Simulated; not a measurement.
# How the lattice of TaC takes up heat

TaC (space group Fm3̄m, No. 225), with a = 4.475 Å. The phonons behind the curve were computed with PBE by linear response on a 4 × 4 × 4 mesh of wavevectors (a plane-wave cutoff of 420 eV and 16 × 16 × 16 k-points), at the computed lattice constants.

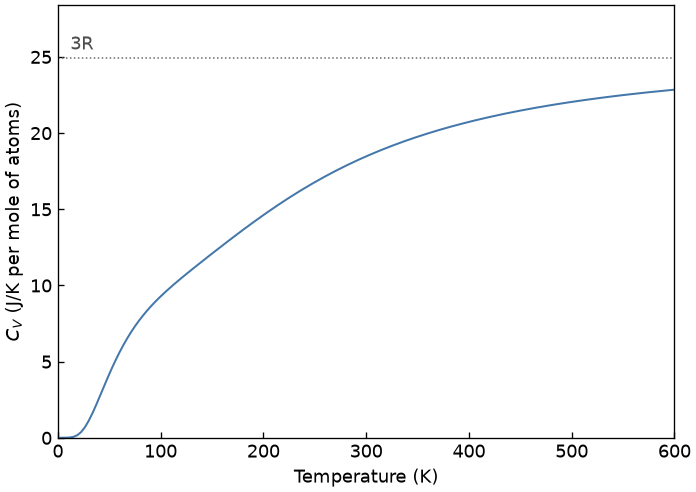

At 300 K the heat capacity is 18.5 J/K per mole of atoms, 74 % of the classical 3R = 24.9. Half of 3R is reached at 157 K and 90 % at 545 K. The highest phonon frequency is 679 cm⁻¹, which corresponds to 977 K: far below that temperature the stiffest modes are hardly excited. All of this is harmonic, at constant volume.

Run time: 3.7 min on 4 threads of Arm Neoverse V2, shared host (DFPT phonons, PBE, TaC, 2 atoms, k-mesh 16×16×16, cutoff 420 eV, q-mesh 4×4×4).
